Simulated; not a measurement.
# Diamond: does the functional matter for S of electrons?

Diamond (C) in the cubic space group Fd3̄m, a = 3.567 Å. The same cell, computed in the unnamed code with r²SCAN, PBE and LDA; rigid bands, constant relaxation time.

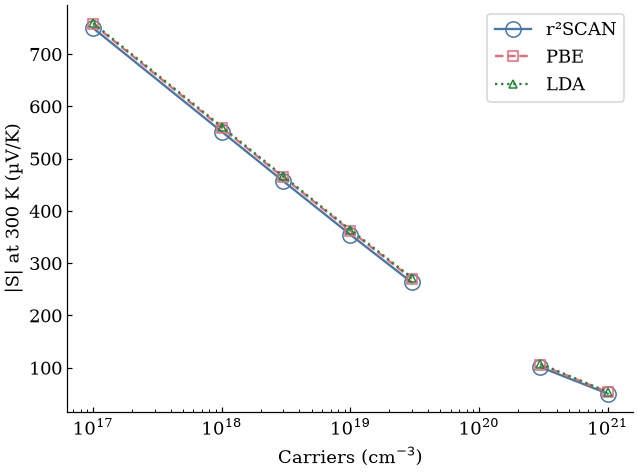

| functional | gap (eV) | |S| at 3 × 10¹⁹ cm⁻³ (µV/K) |
| --- | --- | --- |
| r²SCAN | 4.35 | 263 |
| PBE | 4.14 | 270 |
| LDA | 4.10 | 272 |

The gap ranges from 4.10 to 4.35 eV, but |S| of electrons at 3 × 10¹⁹ cm⁻³ differs by only 9 µV/K: with one kind of carrier S depends on the shape of its own band edge, not on the gap. Points that the mesh of k-points doesn't resolve are missing.

Measured cost of this study's runs, whether or not they are used above (unnamed code, C, 2 atoms, k-mesh 12×12×12), all on 4 threads of Intel Xeon Platinum 8559C (Emerald Rapids), shared host:

| run | level | cutoff | dense mesh | runs | wall time |
| --- | --- | --- | --- | --- | --- |
| SCF | r2SCAN | 500 eV | – | 1 | 0.49 s |
| SCF, dense-mesh levels and bands, from a saved state | r2SCAN | 500 eV | 24×24×24 | 1 | 0.9 s |
| SCF and states at listed k-points, from a saved state | r2SCAN | 500 eV | – | 3 | 0.4 to 0.51 s each |
| SCF | PBE | 420 eV | – | 1 | 0.24 s |
| SCF, dense-mesh levels and bands, from a saved state | PBE | 420 eV | 24×24×24 | 1 | 0.63 s |
| SCF and states at listed k-points, from a saved state | PBE | 420 eV | – | 3 | 0.28 to 0.35 s each |
| SCF | LDA | 420 eV | – | 1 | 0.26 s |
| SCF, dense-mesh levels and bands, from a saved state | LDA | 420 eV | 24×24×24 | 1 | 0.61 s |
| SCF and states at listed k-points, from a saved state | LDA | 420 eV | – | 3 | 0.28 to 0.33 s each |
